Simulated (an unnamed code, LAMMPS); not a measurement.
## A ladder of settings on glassy 58SiO2-12Al2O3-15Na2O-15K2O (mol %) (84 atoms)

Aim: see how far forces, energy, pressure and gap of glassy 58SiO2-12Al2O3-15Na2O-15K2O (mol %) (84 atoms) move when the settings change, and what each change costs. A setting counts as converged where the r.m.s. difference of forces stays under 1 % of the r.m.s. force.

Calculated with the unnamed code; Kohn-Sham DFT, PBE, PAW (set soft_2), plane waves.

## 1. Starting point

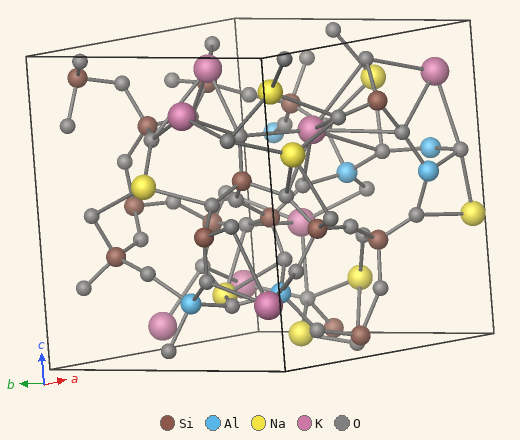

The starting structure, seen from a free direction (silicon brown, aluminium blue, sodium yellow, potassium pink, oxygen grey). Some periodic images of atoms are drawn too.

The cell holds 84 atoms: 15 Si, 6 Al, 8 Na, 8 K and 47 O. Cell: a = 10.593 Å, b = 10.593 Å, c = 10.593 Å, α = 90.0°, β = 90.0°, γ = 90.0°. 84 atoms (15 Si, 6 Al, 8 Na, 8 K, 47 O) placed at random at 2.53 g/cm³, melted at 4000 K for 10 ps at fixed volume with the Morse and Coulomb pair potential with partial charges (Pedone, Malavasi, Menziani, Cormack and Segre, J. Phys. Chem. B 110, 11780 (2006)). Quenched from 4000 K to 300 K at 30 K/ps and fixed volume, held 10 ps at zero pressure.

Limits known from the start: The quench rate of 30 K/ps is many orders above laboratory rates, so the cell is likely richer in defects and strain than a real sample. The network of bonds at the start is that of the classical potential that made the cell, and needn't be the one that DFT or experiment would give. Only the Γ point is sampled in the main run, in a cell whose shortest periodic width is 11 Å.

## 2. How the cell was made

A classical potential makes the cell.

This step: classical MD, Morse and Coulomb pair potential with partial charges (Pedone, Malavasi, Menziani, Cormack and Segre, J. Phys. Chem. B 110, 11780 (2006)) (LAMMPS 22 Jul 2025 - Update 4).

Contents of in.lmp:

```
# melt-quench of Si15Al6Na8K8O47
units metal
atom_style charge
boundary p p p
region box block 0 10.6376 0 10.6376 0 10.6376
create_box 5 box
mass 1 28.0850   # Si
mass 2 26.9815   # Al
mass 3 22.9898   # Na
mass 4 39.0983   # K
mass 5 15.9990   # O
create_atoms 1 random 15 304001 NULL overlap 1.5 maxtry 2000
create_atoms 2 random 6 304008 NULL overlap 1.5 maxtry 2000
create_atoms 3 random 8 304015 NULL overlap 1.5 maxtry 2000
create_atoms 4 random 8 304022 NULL overlap 1.5 maxtry 2000
create_atoms 5 random 47 304029 NULL overlap 1.5 maxtry 2000
pair_style hybrid/overlay pedone 5.5 coul/long 8.0
pair_coeff * * coul/long
pair_coeff 1 5 pedone 0.340554 2.006700 2.100000 1   # Si-O
pair_coeff 2 5 pedone 0.361581 1.900442 2.164818 0.9   # Al-O
pair_coeff 3 5 pedone 0.023363 1.763867 3.006315 5   # Na-O
pair_coeff 4 5 pedone 0.011612 2.062605 3.305308 5   # K-O
pair_coeff 5 5 pedone 0.042395 1.379316 3.618701 22   # O-O
set type 1 charge 2.4
set type 2 charge 1.8
set type 3 charge 0.6
set type 4 charge 0.6
set type 5 charge -1.2
kspace_style pppm 1.0e-4
neigh_modify delay 0 every 1 check yes
thermo_style custom step time temp pe press density
thermo_modify norm yes
timestep 0.002
thermo 100
# [... 15 lines left out ...]
fix md all nvt temp 4000 300 0.2
run 61667 post no
unfix md
thermo 1666
fix md all npt temp 300 300 0.2 iso 0 0 2
run 5000 post no
unfix md
write_dump all custom glass.dump id type xs ys zs modify sort id
```

Started as:

```bash
$ lmp -in in.lmp -log none -nocite
```

Numbers of over 12 decimals in the logs are rounded to 6 here.

What it wrote:

```text
LAMMPS (22 Jul 2025 - Update 4)
Created orthogonal box = (0 0 0) to (10.6376 10.6376 10.6376)
Created 15 atoms
Created 6 atoms
Created 8 atoms
Created 8 atoms
Created 47 atoms
PPPM initialization ...
  G vector (1/distance) = 0.38464551
  grid = 12 12 12
  estimated relative force accuracy = 4.3505145e-05
   Step          Time           Temp          PotEng         Press         Density
         0   0              0             -1.9334332      593608.81      2.5269772
        94   0.188          0             -12.765862     -7623.3079      2.5269772
Minimization stats:
[... 18 lines left out ...]
[... 1 line left out ...]
   Step          Time           Temp          PotEng         Press         Density
[... 12 lines left out ...]
   Step          Time           Temp          PotEng         Press         Density
[... 1 line left out ...]
     68306   136.612        346.45691     -12.926186      8980.982       2.5978107
     69972   139.944        252.91019     -12.924452     -3314.4902      2.5833617
     71638   143.276        307.59357     -12.917287      8797.7457      2.5797588
     72667   145.334        297.37172     -12.924303     -5307.2123      2.5593409
```

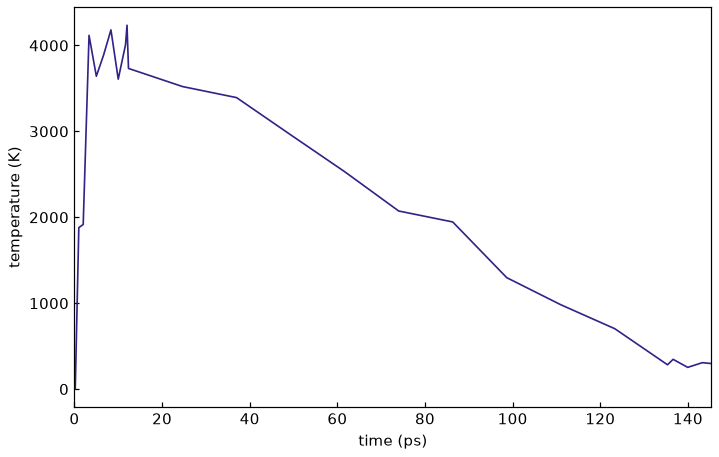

Temperature against time.

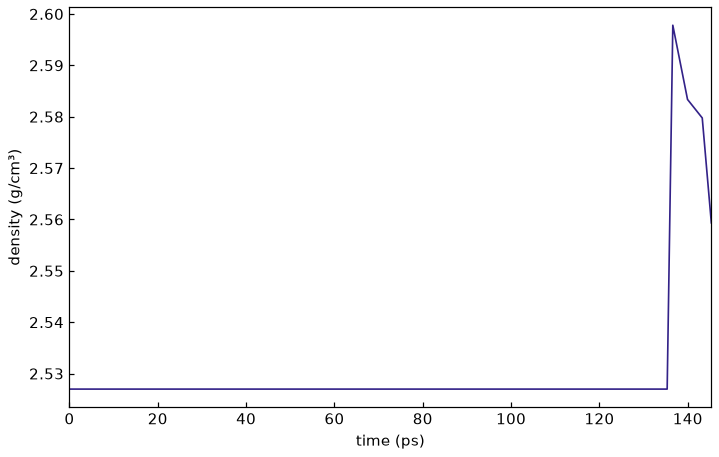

Density against time.

## 3. Plane-wave single point

The first run fixes the reference, at a cutoff of 420 eV.

Contents of input.yaml:

```yaml
crystal:
  lattice:
    - [10.59257, 0.0, 0.0]
    - [0.0, 10.59257, 0.0]
    - [0.0, 0.0, 10.59257]
  atoms:
    - { symbol: Si, position: [0.54848, 0.73175, 0.8501] }
    - { symbol: Si, position: [0.56891, 0.03173, 0.79573] }
    - { symbol: Si, position: [0.31967, 0.41064, 0.56671] }
    - { symbol: Si, position: [0.34601, 0.90017, 0.48102] }
    - { symbol: Si, position: [0.11617, 0.89238, 0.91828] }
    - { symbol: Si, position: [0.69257, 0.18493, 0.33561] }
    - { symbol: Si, position: [0.398, 0.17529, 0.40648] }
    - { symbol: Si, position: [0.11234, 0.7832, 0.34757] }
    - { symbol: Si, position: [0.60526, 0.80651, 0.39693] }
    - { symbol: Si, position: [0.54326, 0.50346, 0.42236] }
    - { symbol: Si, position: [0.62195, 0.22769, 0.03827] }
    - { symbol: Si, position: [0.8123, 0.62017, 0.75381] }
    - { symbol: Si, position: [0.96676, 0.64975, 0.01795] }
    - { symbol: Si, position: [0.2869, 0.76395, 0.74438] }
    - { symbol: Si, position: [0.06479, 0.35987, 0.41798] }
    - { symbol: Al, position: [0.14717, 0.51111, 0.19504] }
    - { symbol: Al, position: [0.40256, 0.35612, 0.1993] }
    - { symbol: Al, position: [0.75555, 0.00576, 0.54842] }
    - { symbol: Al, position: [0.95647, 0.17022, 0.59753] }
    - { symbol: Al, position: [0.79984, 0.39264, 0.53589] }
    - { symbol: Al, position: [0.97912, 0.8526, 0.63832] }
    - { symbol: Na, position: [0.24115, 0.11484, 0.66194] }
    - { symbol: Na, position: [0.46119, 0.64623, 0.18366] }
    - { symbol: Na, position: [0.05622, 0.59326, 0.5779] }
    - { symbol: Na, position: [0.96724, 0.02071, 0.38721] }
    - { symbol: Na, position: [0.87291, 0.43707, 0.19164] }
    - { symbol: Na, position: [0.23162, 0.1814, 0.86356] }
    - { symbol: Na, position: [0.86864, 0.31154, 0.83327] }
    - { symbol: Na, position: [0.68281, 0.53404, 0.03468] }
    - { symbol: K, position: [0.43529, 0.89838, 0.08639] }
    - { symbol: K, position: [0.55419, 0.30683, 0.70287] }
    - { symbol: K, position: [0.07964, 0.42801, 0.80198] }
    - { symbol: K, position: [0.87715, 0.05557, 0.85173] }
    - { symbol: K, position: [0.31917, 0.51822, 0.92486] }
    - { symbol: K, position: [0.8569, 0.65345, 0.36866] }
    - { symbol: K, position: [0.10467, 0.14419, 0.19714] }
    - { symbol: K, position: [0.82902, 0.89437, 0.17247] }
    - { symbol: O, position: [0.29386, 0.87882, 0.62883] }
    - { symbol: O, position: [0.06279, 0.88598, 0.25314] }
    - { symbol: O, position: [0.32374, 0.04837, 0.44853] }
    - { symbol: O, position: [0.81399, 0.24846, 0.60278] }
    - { symbol: O, position: [0.66981, 0.02794, 0.68273] }
    - { symbol: O, position: [0.9408, 0.44019, 0.46634] }
    - { symbol: O, position: [0.02132, 0.79121, 0.98264] }
    - { symbol: O, position: [0.30674, 0.3936, 0.71222] }
    - { symbol: O, position: [0.72249, 0.33499, 0.00117] }
    - { symbol: O, position: [0.48862, 0.29058, 0.07062] }
    - { symbol: O, position: [0.89251, 0.72503, 0.67625] }
    - { symbol: O, position: [0.03216, 0.19933, 0.73082] }
    - { symbol: O, position: [0.18881, 0.6636, 0.71228] }
    - { symbol: O, position: [0.48833, 0.86051, 0.47761] }
    - { symbol: O, position: [0.04166, 0.21976, 0.45546] }
    - { symbol: O, position: [0.88804, 0.60475, 0.89031] }
    - { symbol: O, position: [0.51255, 0.66522, 0.97994] }
    - { symbol: O, position: [0.24925, 0.82456, 0.88497] }
    - { symbol: O, position: [0.43772, 0.08577, 0.7579] }
    - { symbol: O, position: [0.85931, 0.65504, 0.12455] }
    - { symbol: O, position: [0.76231, 0.3101, 0.34105] }
    - { symbol: O, position: [0.59186, 0.65083, 0.39258] }
    - { symbol: O, position: [0.2642, 0.80906, 0.38491] }
    - { symbol: O, position: [0.07289, 0.55478, 0.05246] }
    - { symbol: O, position: [0.17535, 0.41552, 0.50658] }
    - { symbol: O, position: [0.13278, 0.02075, 0.98159] }
    - { symbol: O, position: [0.72789, 0.84927, 0.47654] }
    - { symbol: O, position: [0.51965, 0.43378, 0.29249] }
    - { symbol: O, position: [0.08649, 0.38234, 0.27333] }
    - { symbol: O, position: [0.37988, 0.28063, 0.5132] }
    - { symbol: O, position: [0.67576, 0.6717, 0.79763] }
    - { symbol: O, position: [0.76348, 0.07834, 0.40691] }
    - { symbol: O, position: [0.34197, 0.22902, 0.27625] }
    - { symbol: O, position: [0.04444, 0.81276, 0.48627] }
    - { symbol: O, position: [0.54815, 0.16859, 0.39558] }
    - { symbol: O, position: [0.66631, 0.16742, 0.18455] }
    - { symbol: O, position: [0.4002, 0.51402, 0.49637] }
    - { symbol: O, position: [0.82097, 0.49178, 0.68386] }
    - { symbol: O, position: [0.59115, 0.8487, 0.25914] }
    - { symbol: O, position: [0.64366, 0.44373, 0.51353] }
    - { symbol: O, position: [0.30513, 0.47994, 0.16939] }
    - { symbol: O, position: [0.10035, 0.64269, 0.29516] }
    - { symbol: O, position: [0.06347, 0.90276, 0.77067] }
    - { symbol: O, position: [0.42692, 0.70248, 0.75691] }
    - { symbol: O, position: [0.914, 0.00483, 0.59803] }
    - { symbol: O, position: [0.56054, 0.89107, 0.85695] }
    - { symbol: O, position: [0.63462, 0.1265, 0.92119] }
kpoints:
  mp_grid: { grid: [1, 1, 1] }
hamiltonian:
  xc: pbe
scf:
  occupations: { method: fixed }
output:
  forces: true
  stress: true
  populations: true
  dos:
    method: { smearing: { sigma: 0.15 } }
    de: 0.1
    projected: { site_lists: { Al: [Al], K: [K], Na: [Na], O: [O], Si: [Si] } }
  eigenvalues: true
  write_density: true
  write_potential: true
  volumetric_format: npy
  elf: true
```

Started as:

```bash
$ dft run input.yaml --threads 4 --pin off --max-ram 8192MiB --backend cpu --events-out ev --progress --plain --runs-dir out
```

What it wrote:

```text
Engine: dft, aarch64-unknown-linux-gnu
Pseudopotentials: kind: paw
Pseudopotential: Si, paw, valence charge 4, recommended cutoff 420 eV (normal), Si.paw
Pseudopotential: Al, paw, valence charge 3, recommended cutoff 420 eV (normal), Al.paw
Pseudopotential: Na, paw, valence charge 9, recommended cutoff 420 eV (normal), Na.paw
Pseudopotential: K, paw, valence charge 9, recommended cutoff 420 eV (normal), K.paw
Pseudopotential: O, paw, valence charge 6, recommended cutoff 420 eV (normal), O.paw
[... 5 lines on functional and potentials left out ...]
Crystal: 84 atoms, lattice volume = 1188.513 Å³
Basis set: ecut = 420 eV, 23127 PW (Γ), exchange–correlation on 144×144×144 points (8 copies of the dense FFT grid, shifted against one another)
Bands: 336, of which v1, the nominal top of the filled ones, is band 252 counted from 1 (251 counted from 0)
Symmetry: 1 space group operations
Space group: P1 (ITA 1), of the structure as read, at distance tolerance 1.1e-4 Å
k-points: 1
[... 11 lines on functional and potentials left out ...]
Initial density: superposition of atomic densities (neutral atoms: chi_scale 0, normalization atom), corrected by the library's trained network
Initial wavefunctions: pseudopotential atomic-orbital guess
Functional: x = pbe(κ = 0.804, μ = 0.219515), c = pbe(β = 0.066725)
SCF iter   1: F=—  HF=-63712.087110 eV  |F-HF|=—  |Δ(HF+E_count)|=         —  Δρ=2.03e-3  dr2=1.09e-1  ethr=1.77e-3  ⟨swp⟩=4.0  Hψ=1277  notcnv=0  defer=82
preconditioner: auto → Resta (q_TF=auto, 2.365 Å⁻¹)  ε∞=2.9  [insulator: Δε(μ)=2.677 eV  Ē_g=17.029 eV  n_scr=250 (ndim 8)  ℏωp=23.4 eV  f_vac=0.140  ε∞_Penn≈2.9]
SCF iter   2: F=—  HF=-63712.078243 eV  |F-HF|=—  |Δ(HF+E_count)|=   8.87e-3  Δρ=1.17e-3  dr2=3.12e-2  ethr=2.16e-5  ⟨swp⟩=2.0  Hψ=515  notcnv=0  defer=82
SCF iter   3: F=—  HF=-63712.077844 eV  |F-HF|=—  |Δ(HF+E_count)|=   3.99e-4  Δρ=7.13e-4  dr2=9.66e-3  ethr=6.18e-6  ⟨swp⟩=3.0  Hψ=442  notcnv=0  defer=82
SCF iter   4: F=—  HF=-63712.077262 eV  |F-HF|=—  |Δ(HF+E_count)|=   5.82e-4  Δρ=2.27e-4  dr2=8.64e-4  ethr=1.92e-6  ⟨swp⟩=3.0  Hψ=435  notcnv=0  defer=82
SCF iter   5: F=—  HF=-63712.077617 eV  |F-HF|=—  |Δ(HF+E_count)|=   3.55e-4  Δρ=1.69e-4  dr2=3.07e-4  ethr=1.71e-7  ⟨swp⟩=2.0  Hψ=468  notcnv=0  defer=82
SCF iter   6: F=—  HF=-63712.077666 eV  |F-HF|=—  |Δ(HF+E_count)|=   4.87e-5  Δρ=3.56e-5  dr2=2.22e-5  ethr=6.08e-8  ⟨swp⟩=2.0  Hψ=434  notcnv=0  defer=81
SCF iter   7: F=—  HF=-63712.079033 eV  |F-HF|=—  |Δ(HF+E_count)|=   1.37e-3  Δρ=1.97e-5  dr2=5.00e-6  ethr=4.41e-9  ⟨swp⟩=2.0  Hψ=589  notcnv=0  defer=78
SCF iter   8: F=—  HF=-63712.079038 eV  |F-HF|=—  |Δ(HF+E_count)|=   4.82e-6  Δρ=1.30e-5  dr2=1.81e-6  ethr=9.92e-10  ⟨swp⟩=2.0  Hψ=471  notcnv=0  defer=79
SCF iter   9: F=—  HF=-63712.079038 eV  |F-HF|=—  |Δ(HF+E_count)|=   5.62e-7  Δρ=2.99e-6  dr2=1.14e-7  ethr=3.60e-10  ⟨swp⟩=2.0  Hψ=440  notcnv=0  defer=80
SCF iter  10: F=-63712.079039 eV  HF=-63712.079039 eV  |F-HF|=4.99e-9  |Δ(HF+E_count)|=   1.50e-7  Δρ=1.84e-6  dr2=3.29e-8  ethr=1.98e-11  ⟨swp⟩=22.0  Hψ=3117  notcnv=0
SCF 1 converged in 10 iterations: F = -63712.079039 eV  dr2 = 3.29e-8
  greatest PAW one-centre occupation: 0.999 electrons in one spin orbital (limit 2), on the Na atom at site 24 (counted from 0), in its partial waves of l = 0
SCF converged after 10 iterations
Free energy (F): -63712.079039 eV
Harris-Foulkes:  -63712.079039 eV  (|F-HF|=4.99e-9)
Internal energy: -63712.079039 eV  (E = F + TS)
E sigma→0 (E₀):  -63712.079039 eV
Fermi energy:    4.095086 eV
--- Per-component energies (eV) ---
  E_band       = -3550.935671
  E_kinetic    = 12252.657063
  E_local      = -38787.583568  (includes V_loc(G=0)·N_el)
  E_nonlocal   = 3712.923680
  E_hartree    = 14357.086901
  E_xc         = -5993.987288
  E_vxc        = -7107.597891  (∫ρ·V_xc dr)
  E_paw        = -26328.871791  (= ΣΔE_a)
  E_vpaw       = -2335.621099  (= ΣTr[D̂ρ^β])
  E_aug_tail   = 0.119372  (compensation charges beyond the density's cutoff)
  E_ewald      = -22924.423408
  E_smearing   = -0.000000  (= −TS)
  E_closure    = 0.000000  (closes the sum)
  Σ components = -63712.079039   (vs F -63712.079039, Δ=0.00e0)
--- Forces (eV/Å), atoms counted from 1 ---
  atom   1  Si    -1.72525028     1.24513704    -0.17153660
  atom   2  Si    -0.16882320     0.13721957     1.09465757
  atom   3  Si    -1.72735062    -0.60280783    -0.57019164
  atom   4  Si    -1.86050143    -2.28890742     1.64657007
  atom   5  Si    -0.40978862    -2.33587867    -3.33490316
  atom   6  Si    -3.55385223     0.23114651    -1.94038763
  atom   7  Si     1.26123418     0.80964208    -0.51519417
  atom   8  Si     1.62597270     1.77216554     1.43135735
  atom   9  Si    -0.26421255    -0.48340270     1.31630952
  atom  10  Si    -1.22902022     1.85220998     0.89124398
  atom  11  Si     1.86756552     0.16185512     2.40518918
  atom  12  Si     1.19641137     2.53275794     1.12283977
  atom  13  Si    -3.15665183     3.23343632    -0.84135536
  atom  14  Si     0.35466790     2.33996938    -1.08245958
[...]
atom  83  O      0.43600363    -1.66956933     0.95108461
  atom  84  O     -0.68656107    -1.61266822    -1.14922138
  max |Σ_I F_I| component: 4.62e-5 eV/Å
--- Stress (GPa, compression-positive) ---
        6.671597      -0.809992       0.749865
       -0.809987       7.413952      -1.230684
        0.749865      -1.230686       4.932939
  P = ⅓ Tr σ = 6.3395 GPa (63.395 kbar)
--- Band table (eV) ---
  k-point 0: bands = ["-47.7316", "-47.3336", "-46.8596", "-46.7232", [... 320 levels ...], "13.4492", "13.4948", "13.5161", "13.5296", "13.5929", "13.6324", "13.6623", "13.6999", "13.7681", "13.8010", "13.8204", "13.8751"]
--- Löwdin populations: 84 sites ---
  site symbol       q [e]
     0     Si      2.3112
     1     Si      2.3651
     2     Si      2.3176
[...]
83      O      6.8391
  spilling = 0.009779 (of n_electrons = 504.000000)
```

Run time: 19 s. Hardware: 4 threads of Arm Neoverse V1, shared host; peak memory 1.4 GiB; 71 s of CPU time.

In the SCF lines HF is the Harris–Foulkes energy and dr2 the Hartree energy of the density residual, in eV; the loop may stop once dr2 is under the threshold and the program's other checks hold. Hψ counts applications of the Hamiltonian.

Numbers from this run:

* free energy: -63712.0790 eV
* free energy per atom: -758.4771 eV/atom
* SCF cycles: 10
* pressure: 6.339 GPa
* r.m.s. force component: 1.229 eV/Å
* longest force: 4.596 eV/Å
* Fermi energy: 4.095 eV
* gap (highest filled to lowest empty level): 2.608 eV
* spilling of the projection: 0.009779

The r.m.s. force component of 1.2 eV/Å and the pressure of 6.3 GPa set the scale for the differences below.

[end of part 1 of 4]

[Logs are printed without paths, hosts, clocks, repeated set-up lines and the standing remarks that a program may print on its own settings, such as how far it seeks lower states.]

[Hosts, paths, dates, database ids (printed as entryN), source tags and the programs' standing remarks are cut or masked in the printed files.]
